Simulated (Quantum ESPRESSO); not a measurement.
# Neighbours in HgS, shell by shell

HgS in the trigonal space group P3₂21, a = 4.140 Å and c = 9.392 Å. Cell and atoms were relaxed with PBEsol in Quantum ESPRESSO.

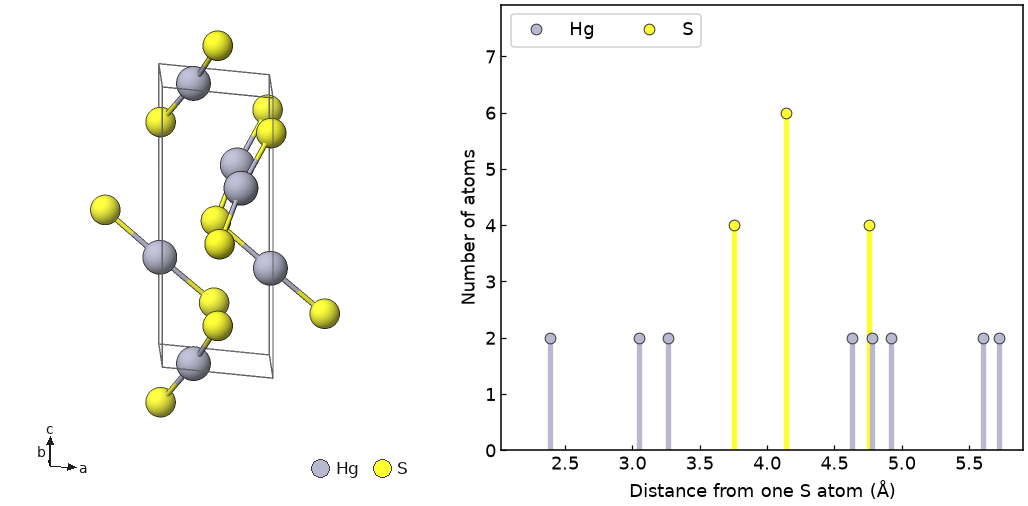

Counting outward from one S, the atoms come in shells: 2 Hg at 2.39 Å, 2 Hg at 3.05 Å, 2 Hg at 3.27 Å and 4 S at 3.75 Å. A pair distribution function has its peaks at these distances, each broadened by the atoms' motion. The nearest other S atoms lie 3.75 Å away, 1.57 times as far as the first shell.

| distance (Å) | element | atoms |
| --- | --- | --- |
| 2.385 | Hg | 2 |
| 3.047 | Hg | 2 |
| 3.266 | Hg | 2 |
| 3.753 | S | 4 |
| 4.140 | S | 6 |
| 4.631 | Hg | 2 |
| 4.759 | S | 4 |
| 4.776 | Hg | 2 |
| 4.920 | Hg | 2 |
| 5.603 | Hg | 2 |
| 5.723 | Hg | 2 |

Cost of the run (Quantum ESPRESSO's pw.x, cell relaxation, PBEsol, HgS, 6 atoms, k-mesh 6×6×4, cutoff 898 eV): 8.9 min of wall time on 4 MPI ranks of Arm Neoverse V2, shared host.

[This study's Quantum ESPRESSO runs used version 7.5.]
